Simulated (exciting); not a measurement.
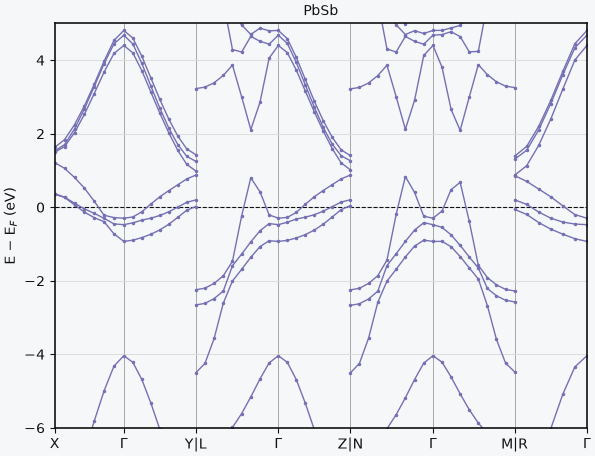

Describe the figure.

Band structure of PbSb, space group P-1, 2 atoms in the cell, cell strained at random at fixed volume. exciting sodium; PBE, all-electron LAPW+lo, shipped species files, valence relativity iora*, no spin polarisation, no spin-orbit coupling, 4×4×4 k mesh, Gaussian smearing of 0.05 eV. Energies are counted from the Fermi level.

A metal: 3 bands cross the Fermi level along this path. Bands cross the Fermi level on every line of the path. At Γ the nearest levels lie 0.30 eV below and 4.40 eV above the Fermi level.

The k mesh is coarse (spacing up to 0.44 Å⁻¹), so the values aren't converged. Spin-orbit coupling is left out, which matters for Pb and Sb. The cell comes from a database of computed structures, and whether it is the stable form of this composition wasn't checked. In reduced coordinates of the cell that was run, X is (0, 0.5, 0), Y is (0.5, 0, 0), L is (0.5, 0.5, 0), Z is (−0.5, −0.5, −0.5), N is (−0.5, 0, −0.5), M is (0, −0.5, −0.5) and R is (0, 0, −0.5).

The PBE band structure behind this (2 atoms in its input) took 3 min (wall time) on one thread of Arm Neoverse N1. The host was shared, so the time is rough.
